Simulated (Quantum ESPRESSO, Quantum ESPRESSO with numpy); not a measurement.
# Si (3C polytype, cell built by hand): band edges, effective masses and transport, part 2 of 2

Aim: where do the bands of Si (3C polytype, cell built by hand) have their extrema, how heavy are electrons and holes, and what Seebeck coefficient follows?

Quantum ESPRESSO 7.5; DFT PBEsol, scalar-relativistic, plane waves, GBRV ultrasoft pseudopotentials.

So far. Step 6 (Bands along a path): The path shows an indirect gap of 0.47 eV (valence top at Γ, conduction bottom between Γ and X). The least direct gap is 2.52 eV. Step 9 (Curvature at the band edges): The refined gap is 0.466 eV, 11 meV under the value on the ground-state mesh, which misses an extremum. The valence top is threefold here, which spin–orbit coupling would split.

**10. Transport from the interpolated bands**

Boltzmann transport with one relaxation time: doping only moves the chemical potential, and τ drops out of the Seebeck and Hall coefficients.

This step: DFT PBEsol, scalar-relativistic, plane waves, GBRV ultrasoft pseudopotentials (Quantum ESPRESSO with numpy post-processing).

Numbers from this step:

| Property | Result |
| --- | --- |
| hole density-of-states mass at 300 K | 0.96 m_e, all valleys |
| electron density-of-states mass at 300 K | 1.07 m_e, all valleys; rough where light |
| gap used | 0.4655 eV |

Rigid bands, constant relaxation time; rows that the mesh does not resolve are left out; x, y and z agree. Transport, by row, the first 40 of 48 rows:

| T (K) | doping (cm^-3, + holes) | mu - E_VBM (eV) | S x (uV/K) | sigma/tau x (1/(Ω m s)) | kappa_e/tau x (W/(m K s)) | S² sigma/tau x (W/(m K² s)) | R_H, B along z (cm³/C) | Lorenz number (1e-8 V²/K²) | conductivity mass (m_e) | minority/majority carriers | mean S with tau ~ 1/DOS (uV/K) |
| --- | --- | --- | --- | --- | --- | --- | --- | --- | --- | --- | --- |
| 300 | -1.00e21 | 0.7295 | -46.9 | 8.15e19 | 5.73e14 | 1.79e11 | -0.00382 | 2.35 | 0.346 | 1.30e-14 | -30.9 |
| 300 | -3.00e20 | 0.599 | -80.6 | 2.69e19 | 1.90e14 | 1.74e11 | -0.0156 | 2.35 | 0.315 | 6.80e-12 | -36.1 |
| 300 | -1.00e20 | 0.5258 | -135.1 | 9.63e18 | 6.03e13 | 1.76e11 | -0.0521 | 2.09 | 0.293 | 3.50e-10 | -93.1 |
| 300 | -3.00e19 | 0.4758 | -224.2 | 2.96e18 | 1.68e13 | 1.49e11 | -0.178 | 1.89 | 0.286 | 8.00e-9 | -184 |
| 300 | -1.00e19 | 0.4419 | -315 | 9.90e17 | 5.42e12 | 9.83e10 | -0.536 | 1.82 | 0.285 | 8.90e-8 | -274.8 |
| 300 | -3.00e18 | 0.4089 | -417.5 | 2.98e17 | 1.61e12 | 5.19e10 | -1.79 | 1.8 | 0.284 | 1.10e-6 | -377.1 |
| 300 | -1.00e18 | 0.3799 | -511.8 | 9.92e16 | 5.34e11 | 2.60e10 | -5.36 | 1.79 | 0.284 | 9.80e-6 | -471.4 |
| 300 | -1.00e17 | 0.3202 | -708.1 | 9.94e15 | 6.47e10 | 4.99e9 | -53.4 | 2.17 | 0.284 | 9.90e-4 | -667.4 |
| 300 | 1.00e17 | 0.1412 | 722.5 | 9.30e15 | 6.99e10 | 4.86e9 | 61.9 | 2.51 | 0.303 | 9.90e-4 | 632.5 |
| 300 | 1.00e18 | 0.0814 | 526.6 | 9.30e16 | 5.78e11 | 2.58e10 | 6.21 | 2.07 | 0.303 | 9.80e-6 | 436.4 |
| 300 | 3.00e18 | 0.0523 | 432.8 | 2.80e17 | 1.73e12 | 5.25e10 | 2.06 | 2.06 | 0.302 | 1.10e-6 | 343.2 |
| 300 | 1.00e19 | 0.0189 | 331.8 | 9.44e17 | 5.73e12 | 1.04e11 | 0.611 | 2.02 | 0.299 | 8.70e-8 | 244.7 |
| 300 | 3.00e19 | -0.0153 | 243.7 | 2.89e18 | 1.68e13 | 1.72e11 | 0.198 | 1.94 | 0.292 | 7.70e-9 | 166.2 |
| 300 | 1.00e20 | -0.0622 | 152.9 | 9.80e18 | 5.43e13 | 2.29e11 | 0.0555 | 1.85 | 0.288 | 3.80e-10 | 109.6 |
| 300 | 3.00e20 | -0.1303 | 76 | 2.82e19 | 1.73e14 | 1.63e11 | 0.017 | 2.04 | 0.3 | 9.10e-12 | 60.8 |
| 300 | 1.00e21 | -0.2892 | 33.5 | 7.91e19 | 5.74e14 | 8.90e10 | 0.00461 | 2.42 | 0.356 | 5.80e-15 | 14.5 |
| 600 | -1.00e21 | 0.7203 | -88.2 | 8.10e19 | 1.09e15 | 6.30e11 | -0.00382 | 2.24 | 0.348 | 7.40e-8 | -55 |
| 600 | -3.00e20 | 0.5764 | -149.7 | 2.60e19 | 3.41e14 | 5.83e11 | -0.0148 | 2.18 | 0.325 | 4.00e-6 | -91.6 |
| 600 | -1.00e20 | 0.489 | -223.9 | 9.05e18 | 1.14e14 | 4.54e11 | -0.0478 | 2.1 | 0.311 | 6.50e-5 | -163.3 |
| 600 | -3.00e19 | 0.4148 | -318.7 | 2.77e18 | 3.59e13 | 2.81e11 | -0.163 | 2.16 | 0.306 | 9.10e-4 | -258.7 |
| 600 | -1.00e19 | 0.3548 | -401 | 9.41e17 | 1.86e13 | 1.51e11 | -0.477 | 3.3 | 0.302 | 0.0086 | -341.9 |
| 600 | -3.00e18 | 0.2954 | -412.1 | 3.29e17 | 2.53e13 | 5.59e10 | -1.17 | 12.8 | - | 0.084 | -359.6 |
| 600 | -1.00e18 | 0.2572 | -240.7 | 1.99e17 | 3.78e13 | 1.16e10 | -1 | 31.6 | - | 0.36 | -207.9 |
| 600 | -1.00e17 | 0.2338 | -25.2 | 1.77e17 | 4.20e13 | 1.13e8 | 0.00347 | 39.6 | - | 0.9 | -16 |
| 600 | 1.00e17 | 0.2283 | 30.3 | 1.77e17 | 4.20e13 | 1.63e8 | 0.291 | 39.5 | - | 0.9 | 33.2 |
| 600 | 1.00e18 | 0.2049 | 245 | 2.00e17 | 3.76e13 | 1.20e10 | 1.26 | 31.3 | - | 0.36 | 222.2 |
| 600 | 3.00e18 | 0.1667 | 414.7 | 3.31e17 | 2.47e13 | 5.69e10 | 1.31 | 12.5 | - | 0.084 | 367.3 |
| 600 | 1.00e19 | 0.1074 | 402.4 | 9.48e17 | 1.68e13 | 1.54e11 | 0.526 | 2.95 | 0.3 | 0.0086 | 347.4 |
| 600 | 3.00e19 | 0.0476 | 318.9 | 2.80e18 | 3.04e13 | 2.85e11 | 0.179 | 1.81 | 0.302 | 9.10e-4 | 266.7 |
| 600 | 1.00e20 | -0.0262 | 219.5 | 9.25e18 | 9.58e13 | 4.46e11 | 0.0526 | 1.73 | 0.305 | 6.60e-5 | 177.4 |
| 600 | 3.00e20 | -0.1147 | 134 | 2.67e19 | 3.04e14 | 4.80e11 | 0.0167 | 1.89 | 0.316 | 4.00e-6 | 102.5 |
| 600 | 1.00e21 | -0.2806 | 68.1 | 7.84e19 | 1.07e15 | 3.64e11 | 0.00464 | 2.27 | 0.359 | 4.80e-8 | 36.6 |
| 900 | -1.00e21 | 0.7035 | -123.6 | 8.04e19 | 1.56e15 | 1.23e12 | -0.00377 | 2.15 | 0.35 | 1.90e-5 | -81 |
| 900 | -3.00e20 | 0.541 | -199.8 | 2.53e19 | 4.89e14 | 1.01e12 | -0.014 | 2.14 | 0.334 | 5.20e-4 | -138.4 |
| 900 | -1.00e20 | 0.433 | -276.9 | 8.76e18 | 2.09e14 | 6.71e11 | -0.0432 | 2.66 | 0.324 | 0.0062 | -210.8 |
| 900 | -3.00e19 | 0.3361 | -314.5 | 3.00e18 | 2.07e14 | 2.97e11 | -0.113 | 7.67 | - | 0.068 | -249.6 |
| 900 | -1.00e19 | 0.2739 | -202.5 | 1.73e18 | 3.01e14 | 7.10e10 | -0.107 | 19.3 | - | 0.33 | -151 |
| 900 | -3.00e18 | 0.2436 | -73.8 | 1.52e18 | 3.35e14 | 8.29e9 | -0.0276 | 24.5 | - | 0.7 | -39.4 |
| 900 | -1.00e18 | 0.2345 | -28.4 | 1.50e18 | 3.39e14 | 1.21e9 | 0.00479 | 25.1 | - | 0.89 | -0.7 |
| 900 | -1.00e17 | 0.2303 | -7.5 | 1.50e18 | 3.39e14 | 83600000 | 0.0198 | 25.1 | - | 0.99 | 17 |

Mean of the diagonal. The Seebeck coefficient by p-type doping:

```csv
p-type doping (cm^-3),300 K (μV/K),600 K (μV/K),900 K (μV/K)
1.0e17,722,30.3,-2.8
1.0e18,527,245,18.1
3.0e18,433,415,63.4
1.0e19,332,402,191
3.0e19,244,319,300
1.0e20,153,220,259
3.0e20,76,134,177
1.0e21,33.5,68.1,99.8
```

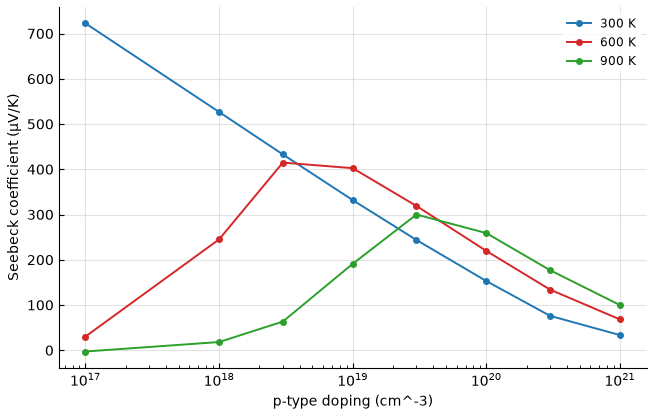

Seebeck coefficient against p-type doping.

Density of states against energy, zero at the valence-band maximum; read off at these points:

| energy (eV) | density of states (states/eV/cell) |
| --- | --- |
| -1.40 | 1.22 |
| -1.32 | 1.21 |
| -1.24 | 1.17 |
| -1.20 | 1.09 |
| -1.00 | 0.649 |
| -0.80 | 0.479 |
| -0.60 | 0.393 |
| -0.40 | 0.275 |
| -0.20 | 0.173 |
| 0.00 | 0.009 |
| 0.20 | 0 |
| 0.40 | 0 |
| 0.60 | 0.156 |
| 0.80 | 0.307 |
| 1.00 | 0.44 |
| 1.20 | 0.491 |
| 1.40 | 0.623 |
| 1.60 | 0.827 |
| 1.80 | 0.986 |
| 1.84 | 1.17 |
| 1.94 | 1.17 |

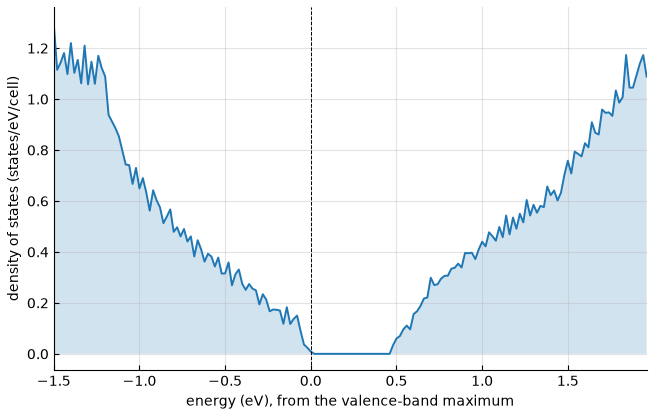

Density of states, plotted against energy.

The hot, lightly doped rows show conduction by both carriers. Its onset is set by the gap, which a semilocal level does not get right.

Settings: bands on 18×18×18 points, 1247 star functions (5 a point), sums on 108×108×108; no shift of the gap.

The thermal density-of-states mass of electrons, 1.1 mₑ, agrees with 1.1 mₑ from the curvature and the valley count.

**11. What came out**

| Property | Result |
| --- | --- |
| gap | 0.466 eV, indirect |
| valence-band maximum | Γ |
| conduction-band minimum | Γ–X at 0.84 |
| electron masses (mₑ) | 0.189, 0.189, 0.941 |
| electron valleys | 6 |
| hole masses along [100], from the top branch down (mₑ) | 0.26, 0.26, 0.166 |
| hole masses along [111], from the top branch down (mₑ) | 0.656, 0.656, 0.0936 |
| Seebeck coefficient at 300 K, n-type 1e19 cm⁻³ (x, y, z) | -315, -315, -315 µV/K |
| Seebeck coefficient at 300 K, p-type 1e19 cm⁻³ (x, y, z) | 332, 332, 332 µV/K |

What this shows: Si (3C polytype, cell built by hand) has an indirect gap of 0.47 eV at this level, from Γ to Γ–X at 0.84, with conductivity masses of 0.26 mₑ (from the curvature) for electrons and 0.30 mₑ (thermal average) for holes. The conduction valley is strongly anisotropic: its heaviest mass is 5.0 times its lightest. The valence top is 3-fold degenerate, so holes have several branches whose masses depend on direction. At 1e20 cm⁻³ and 300 K the power factor over τ is larger for holes, by a factor of 1.3; equal relaxation times are assumed, which favours heavy bands. At low doping and high temperature, carriers excited across this gap cut the Seebeck coefficient and raise the Lorenz number. Between 1e17 and 1e18 cm⁻³ the Seebeck coefficient of holes falls by 196 µV/K, the (k/e) ln 10 = 198 µV/K a decade of a non-degenerate gas. Semilocal functionals usually give gaps that are too small, and light masses that are too light along with them. Without spin–orbit coupling the valence top is threefold; the coupling would split off one band and change the heavy-hole masses. The cell was built by hand with ideal stacking and relaxed free-standing, without a substrate.

Comparison with the measured values:

| quantity | measured | PBEsol GBRV ultrasoft, Quantum ESPRESSO |
| --- | --- | --- |
| band gap (least gap) (eV) | 1.12 | 0.47 (-0.65 eV) |

Measured values from pmc:6179974 (2018).

**Verdict.** The band gap is off by -0.65 eV: a clear miss. Local and semilocal functionals usually give gaps below the measured ones. An optical gap can lie under the band gap by the exciton's binding. Zero-point and thermal motion shift the measured gap.

Wall times in the study that this comes from, which may hold more runs than are used here (Quantum ESPRESSO's pw.x, PBEsol, Si, 2 atoms, cutoff 40 Ry), all on 4 MPI ranks of Intel Xeon at 2.70GHz, shared host:

| run | k-mesh | dense mesh | runs | wall time |
| --- | --- | --- | --- | --- |
| SCF | 6×6×6 | – | 1 | 3.6 s |
| cell relaxation | 10×10×10 | – | 1 | 11 s |
| SCF | 10×10×10 | – | 1 | 3.9 s |
| states at fixed density | 18×18×18 | 18×18×18 | 1 | 9.3 s |
| bands at fixed density | – | – | 4 | 2.6 to 8.2 s each |

Each time is that of one step. Some steps read the files of earlier runs, which need not all be listed here.

[Launcher and loader lines and one remark on files are left out of these logs.]

[Logs are printed without paths, hosts, clocks, repeated set-up lines and the standing remarks that a program may print on its own settings, such as how far it seeks lower states.]

[Hosts, paths, dates, database ids (printed as entryN), source tags and the programs' standing remarks are cut or masked in the printed files.]
